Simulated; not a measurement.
**GeF2H2 (GeH2F2): single points with varied inputs**

How do the results and run time of GeF2H2 (GeH2F2) respond when the settings are drawn wide?

Computed with an electronic-structure code, Gaussian basis. Level: the settings change from run to run.

### Step 1. The geometry

An earlier r2SCAN-D4 in a triple-zeta def2 set relaxation fixed the geometry.

5 atoms, charge 0, spin multiplicity 1.

Atoms are counted from 1 here; the program's logs count them from 0.

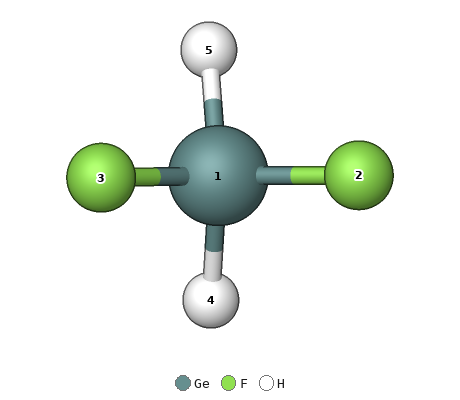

The geometry (germanium teal, fluorine green, hydrogen white); atoms are numbered from 1 in the order of the file.

### Step 2. PBEsol/def2-TZVP

This run has atoms shaken by 0.15 Å.

File in.yaml:

```yaml
crystal:
  periodic: [false, false, false]
  atoms:
    - {symbol: Ge, position_ang: [0.012586, -0.046957, -0.165491]}
    - {symbol: F, position_ang: [0.021023, -0.023382, 1.868784]}
    - {symbol: F, position_ang: [1.316547, 0.059724, -0.416114]}
    - {symbol: H, position_ang: [-0.732150, 1.135152, -0.569442]}
    - {symbol: H, position_ang: [-0.544675, -0.969114, -0.502693]}
basis:
  gaussian: {orbitals: def2-TZVP}
hamiltonian: {xc: {name: PBEsol}}
scf: {omitted_lower_state_checks: [starts]}
output: {forces: true}
```

Launch:

```sh
dft run in.yaml --threads 4 --pin off --events-out ev --progress --plain --max-ram 3916MiB
```

What it wrote:

```text
Functional definition: PBEsol
  name "PBEsol"
  cite "Perdew et al., Phys. Rev. Lett. 100, 136406 (2008) doi:10.1103/PhysRevLett.100.136406"
  cite "Perdew, Burke & Ernzerhof, Phys. Rev. Lett. 77, 3865 (1996) doi:10.1103/PhysRevLett.77.3865"
  parent pbesol
  exchange = pbesol_x
  correlation = pbesol_c
these checks for a lower state are left out or cut short: starts
758 factors; their error is unknown
mean field evaluation 1: about -61905.0301 eV, gradient 6.0e1 eV
mean field evaluation 2: about -61877.4247 eV, gradient 1.5e2 eV
mean field evaluation 4: about -61909.4863 eV, gradient 8.6e0 eV
mean field evaluation 8: about -61909.5867 eV, gradient 2.0e-2 eV
mean field evaluation 16: about -61909.5787 eV, gradient 3.2e-5 eV
mean field -61909.57865724 eV, -2275.1350518339 hartree, gradient 3.2e-5 eV, S^2 0.000000; 0 other end points of the search recorded, 0 dependent functions left out
the calculation of the forces begins
reference -61909.57868459 eV, -2275.1350528391 hartree; 26, 26 occupied and 96, 96 virtual orbitals, 758 factors
Total energy: -61909.57868459 eV, -2275.1350528391 hartree
Atom 0 at     0.012586    -0.046957    -0.165491 Å, force   -27.312629    10.701720    15.847534 eV/Å
Atom 1 at     0.021023    -0.023382     1.868784 Å, force    -0.152977    -0.106805    -3.389389 eV/Å
Atom 2 at     1.316547     0.059724    -0.416114 Å, force    37.232930     2.971217    -7.122054 eV/Å
Atom 3 at    -0.732150     1.135152    -0.569442 Å, force    -0.900141     1.877681    -0.282167 eV/Å
Atom 4 at    -0.544675    -0.969114    -0.502693 Å, force    -8.867182   -15.443813    -5.053925 eV/Å
Dipole moment:    -0.036338    -0.110819    -0.798500 e Å
Checks for a lower state left out: starts
```

Run time: 3.2 s. Hardware: 4 threads of Intel Xeon at 2.50GHz, shared host.

Largest force 38.024 eV/Å, dipole 3.88 D.

### Step 3. wB97X/ANO-RCC-VTZP

Set apart from the defaults: atoms shaken by 0.08 Å, a point charge of -1.00 e beside it.

File in.yaml:

```yaml
crystal:
  periodic: [false, false, false]
  atoms:
    - {symbol: Ge, position_ang: [-0.114995, -0.074757, -0.075257]}
    - {symbol: F, position_ang: [-0.027380, -0.029933, 1.708817]}
    - {symbol: F, position_ang: [1.625365, -0.079453, -0.674326]}
    - {symbol: H, position_ang: [-0.731738, 1.304902, -0.481358]}
    - {symbol: H, position_ang: [-0.618709, -1.275664, -0.484577]}
basis:
  gaussian: {orbitals: ANO-RCC-VTZP, point_charges: [{charge: -1.00, position_ang: [4.187, 0.475, -0.720]}]}
hamiltonian: {xc: {name: wB97X}}
scf: {omitted_lower_state_checks: [starts]}
output: {forces: true}
```

Launched as before.

What it wrote:

```text
Functional definition: wB97X
  name "wB97X"
  cite "Chai & Head-Gordon, J. Chem. Phys. 128, 084106 (2008) doi:10.1063/1.2834918"
  cite "Becke, J. Chem. Phys. 107, 8554 (1997) doi:10.1063/1.475007"
  parameter omega = 0.3/bohr
  parameter cx = 0.157706
  parameter cx1 = 0.726479
  parameter cx2 = 1.04760
  parameter cx3 = -5.70635
  parameter cx4 = 13.2794
  parameter css1 = -4.33879
  parameter css2 = 18.2308
  parameter css3 = -31.7430
  parameter css4 = 17.2901
  parameter cos1 = 2.37031
  parameter cos2 = -11.3995
  parameter cos3 = 6.58405
  parameter cos4 = -3.78132
  # The coefficients of nought are those of the uniform gas.
  exchange = spin_sum(e_x_unif_sr(omega)*poly(b97_u_x, 1 - cx, cx1, cx2, cx3, cx4)) + cx*exact_x_sr(omega)
      + exact_x_lr(omega)
  correlation = spin_sum(e_c_pw_same_spin*poly(b97_u_same, 1, css1, css2, css3, css4))
      + integral(e_c_pw_opposite_spin*poly(b97_u_opposite, 1, cos1, cos2, cos3, cos4))
these checks for a lower state are left out or cut short: starts
1023 factors; their error is unknown
219 factors; integrals over basis functions are off by at most 1.9e-5 eV
mean field evaluation 1: about -62583.4841 eV, gradient 4.9e1 eV
mean field evaluation 2: about -62580.5769 eV, gradient 7.3e1 eV
mean field evaluation 4: about -62587.1254 eV, gradient 2.2e0 eV
mean field evaluation 8: about -62587.1313 eV, gradient 6.7e-2 eV
mean field evaluation 16: about -62587.2760 eV, gradient 1.2e-5 eV
mean field -62587.27604952 eV, -2300.0399716404 hartree, gradient 1.8e-5 eV, S^2 0.000000; 0 other end points of the search recorded, 0 dependent functions left out
the calculation of the forces begins
reference -62587.27598865 eV, -2300.0399694034 hartree; 26, 26 occupied and 105, 105 virtual orbitals, 1023 factors
Total energy: -62587.27598865 eV, -2300.0399694034 hartree
Relativity: scalar
Atom 0 at    -0.114995    -0.074757    -0.075257 Å, force     4.868651     4.236706     0.914566 eV/Å
Atom 1 at    -0.027380    -0.029933     1.708817 Å, force    -0.297370    -0.154093    -1.197397 eV/Å
Atom 2 at     1.625365    -0.079453    -0.674326 Å, force    -3.245080    -0.002092     1.053660 eV/Å
Atom 3 at    -0.731738     1.304902    -0.481358 Å, force     0.197464    -0.836630     0.223728 eV/Å
Atom 4 at    -0.618709    -1.275664    -0.484577 Å, force    -1.644354    -3.281881    -0.960583 eV/Å
Dipole moment:    -0.332343    -0.034583    -0.427957 e Å
Checks for a lower state left out: starts
```

It took 17 s on 4 threads of Intel Xeon at 2.50GHz, shared host.

Largest force 6.518 eV/Å, dipole 2.61 D.

### Step 4. PBE/def2-SVP

Set apart from the defaults: atoms shaken by 0.03 Å, relativity set to none.

File in.yaml:

```yaml
crystal:
  periodic: [false, false, false]
  atoms:
    - {symbol: Ge, position_ang: [-0.068945, -0.032218, -0.015307]}
    - {symbol: F, position_ang: [-0.052461, 0.012993, 1.697063]}
    - {symbol: F, position_ang: [1.524395, -0.028597, -0.597808]}
    - {symbol: H, position_ang: [-0.686563, 1.330492, -0.516115]}
    - {symbol: H, position_ang: [-0.786411, -1.303634, -0.548364]}
basis:
  gaussian: {orbitals: def2-SVP}
hamiltonian: {xc: {name: PBE}, pseudopotentials: {relativity: none}}
output: {forces: true}
```

Same command.

What it wrote:

```text
Functional definition: PBE
  name "PBE"
  cite "Perdew, Burke & Ernzerhof, Phys. Rev. Lett. 77, 3865 (1996) doi:10.1103/PhysRevLett.77.3865"
  parent pbe
  parameter kappa = 0.804
  parameter beta = 0.06672455060314922
  exchange = pbe_x(kappa = kappa, mu = beta*pi^2/3)
  correlation = pbe_c(beta = beta)
763 factors; their error is unknown
mean field evaluation 1: about -61957.5415 eV, gradient 4.8e1 eV
mean field evaluation 2: about -61943.4082 eV, gradient 1.1e2 eV
mean field evaluation 4: about -61960.8782 eV, gradient 3.5e0 eV
mean field evaluation 8: about -61960.8403 eV, gradient 7.5e-2 eV
mean field -61960.84031932 eV, -2277.0188831688 hartree, gradient 5.2e-5 eV, S^2 0.000000; 0 other end points of the search recorded, 0 dependent functions left out
the calculation of the forces begins
reference -61960.84034740 eV, -2277.0188842011 hartree; 26, 26 occupied and 44, 44 virtual orbitals, 763 factors
Total energy: -61960.84034740 eV, -2277.0188842011 hartree
Atom 0 at    -0.068945    -0.032218    -0.015307 Å, force    -2.058326     0.668657    -1.153362 eV/Å
Atom 1 at    -0.052461     0.012993     1.697063 Å, force     0.149247    -0.128034     1.021455 eV/Å
Atom 2 at     1.524395    -0.028597    -0.597808 Å, force     1.646736    -0.145292    -0.339741 eV/Å
Atom 3 at    -0.686563     1.330492    -0.516115 Å, force     0.126453    -0.378274     0.234855 eV/Å
Atom 4 at    -0.786411    -1.303634    -0.548364 Å, force     0.135889    -0.017057     0.236793 eV/Å
Dipole moment:    -0.314952    -0.049231    -0.210515 e Å
```

Run time: 1.9 s. Hardware: 4 threads of Intel Xeon at 2.50GHz, shared host.

Largest force 2.452 eV/Å, dipole 1.83 D.

### Step 5. B97M-V/pcseg-2

Set apart from the defaults: charge +1, multiplicity 2, the search for lower states set to off.

File in.yaml:

```yaml
crystal:
  periodic: [false, false, false]
  atoms:
    - {symbol: Ge, position_ang: [-0.093838, 0.000488, -0.065478]}
    - {symbol: F, position_ang: [-0.010056, -0.019594, 1.657993]}
    - {symbol: F, position_ang: [1.552560, 0.010820, -0.582058]}
    - {symbol: H, position_ang: [-0.727579, 1.321282, -0.489613]}
    - {symbol: H, position_ang: [-0.721097, -1.313006, -0.520844]}
basis:
  gaussian: {orbitals: pcseg-2}
total_charge: 1
magnetization: {spin_polarized: true, initial_magnetization: 1}
hamiltonian: {xc: {name: B97M-V}}
scf: {lower_state_search: off}
output: {forces: true}
```

Same command.

What it wrote:

```text
Functional definition: B97M-V
  name "B97M-V"
  cite "Mardirossian & Head-Gordon, J. Chem. Phys. 142, 074111 (2015) doi:10.1063/1.4907719"
  cite "Becke, J. Chem. Phys. 107, 8554 (1997) doi:10.1063/1.475007"
  cite "Vydrov & Van Voorhis, J. Chem. Phys. 133, 244103 (2010) doi:10.1063/1.3521275"
  # Of w^i u^j: cxij and so on, Table III.
  parameter cx00 = 1.000
  parameter cx01 = 1.308
  parameter cx02 = 1.901
  parameter cx10 = 0.416
  parameter cx11 = 3.070
  parameter css00 = 1.000
  parameter css02 = -1.855
  parameter css10 = -5.668
  parameter css32 = -20.497
  parameter css42 = -20.364
  parameter cos00 = 1.000
  parameter cos01 = 1.573
  parameter cos03 = -6.298
  parameter cos10 = 2.535
  parameter cos32 = -6.427
  parameter b = 6.0
  parameter c = 0.01
  gx(w, u) = cx00 + cx01*u + cx02*u^2 + (cx10 + cx11*u)*w
  gss(w, u) = css00 + css02*u^2 + css10*w + (css32*w^3 + css42*w^4)*u^2
  gos(w, u) = cos00 + cos01*u + cos03*u^3 + cos10*w + cos32*w^3*u^2
  exchange = spin_sum(e_x_unif_s*gx(b97_w, b97_u_x))
  correlation = spin_sum(e_c_pw_mod_same_spin*gss(b97_w, b97_u_same))
      + integral(e_c_pw_mod_opposite_spin*gos(b97_w_opposite, b97_u_opposite)) + vv10(b, c)
these checks for a lower state are left out or cut short: stability, starts, cluster_reference, orbital_swaps, neighbouring_geometries, increment
786 factors; their error is unknown
mean field evaluation 1: about -61947.2965 eV, gradient 7.4e1 eV
mean field evaluation 2: about -61714.7329 eV, gradient 2.3e2 eV
mean field evaluation 4: about -61962.6896 eV, gradient 1.9e1 eV
mean field evaluation 8: about -61964.4473 eV, gradient 1.9e-1 eV
mean field evaluation 16: about -61964.4203 eV, gradient 7.0e-4 eV
mean field -61964.42029466 eV, -2277.1504448363 hartree, gradient 6.6e-6 eV, S^2 0.754586; 0 other end points of the search recorded, 0 dependent functions left out
the calculation of the forces begins
reference -61964.42034293 eV, -2277.1504466102 hartree; 26, 25 occupied and 105, 106 virtual orbitals, 786 factors
Total energy: -61964.42034293 eV, -2277.1504466102 hartree
Atom 0 at    -0.093838     0.000488    -0.065478 Å, force     1.895462    -0.011509     1.323006 eV/Å
Atom 1 at    -0.010056    -0.019594     1.657993 Å, force    -0.199577     0.008308    -0.752022 eV/Å
Atom 2 at     1.552560     0.010820    -0.582058 Å, force    -0.773694    -0.002886     0.072131 eV/Å
Atom 3 at    -0.727579     1.321282    -0.489613 Å, force    -0.462840     0.628868    -0.314278 eV/Å
Atom 4 at    -0.721097    -1.313006    -0.520844 Å, force    -0.459350    -0.622782    -0.328838 eV/Å
Dipole moment:    -0.646890     0.003666    -0.451209 e Å
Checks for a lower state left out: stability, starts, cluster_reference, orbital_swaps, neighbouring_geometries, increment
```

It took 9.1 s on 4 threads of Intel Xeon at 2.50GHz, shared host.

Largest force 2.312 eV/Å, ⟨S²⟩ 0.755.

### Step 6. The runs in one table

```csv
level,charge,multiplicity,geometry,functions,energy (eV),time
PBEsol/def2-TZVP,0,1,shaken,122,-61909.579,3.2 s
wB97X/ANO-RCC-VTZP,0,1,"shaken, point charge",131,-62587.276,17 s
PBE/def2-SVP,0,1,shaken,70,-61960.840,1.9 s
B97M-V/pcseg-2,1,2,relaxed,131,-61964.420,9.1 s
```

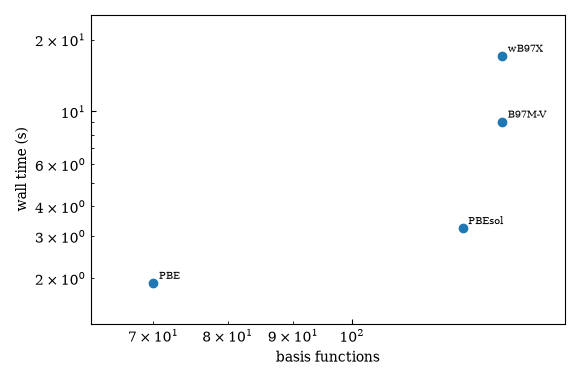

Wall time against the number of basis functions (shared host).

### Step 7. Summary of results

```
quantity                     value
    runs                         4
quickest       PBE/def2-SVP, 1.9 s
 slowest  wB97X/ANO-RCC-VTZP, 17 s
```

**Reading.** The runs differ in state or geometry as well as level, so their energies can't be set against each other. wB97X/ANO-RCC-VTZP took 9 times as long as PBE/def2-SVP. The jobs differ in tasks and options as well as level.
